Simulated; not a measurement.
# ε₂ of ZnSe: r²SCAN, PBE and LDA compared

Stilleite (ZnSe), space group F4̄3m (No. 216); a = 5.668 Å. The same cell was run with r²SCAN, PBE and LDA on 8 × 8 × 8 k-points, for independent particles. The plot shows ε₂.

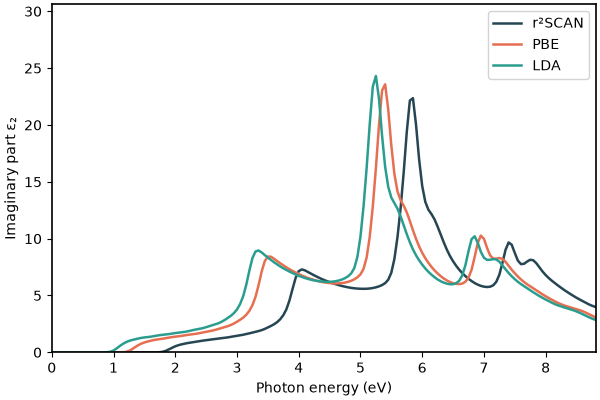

| functional | smallest vertical gap (eV) | ε∞ | one peak of ε₂ (eV) |
| --- | --- | --- | --- |
| r²SCAN | 1.86 | 6.56 | 5.8 |
| PBE | 1.29 | 7.65 | 5.4 |
| LDA | 1.03 | 8.25 | 5.2 |

r²SCAN opens the widest vertical gap, 1.86 eV, 0.83 eV more than LDA, and has the lowest ε∞. Moved up by 0.60 eV, the curve of LDA stays within 15 % of the tallest peak from that of r²SCAN. Small bumps can be left over from the k-mesh. The attraction between electron and hole is left out; it would move strength to lower energies. Local fields are left out. All of these functionals as a rule give too small a gap.

Values given without a source come from calculations.

Wall times of the underlying runs (SCF and optical response, ZnSe, 2 atoms, k-mesh 7×7×7, dense mesh 8×8×8), all on 4 threads of Arm Neoverse V1, shared host:

| level | cutoff | wall time |
| --- | --- | --- |
| PBE | 420 eV | 7.8 s |
| LDA | 420 eV | 7.8 s |
| r2SCAN | 500 eV | 12 s |
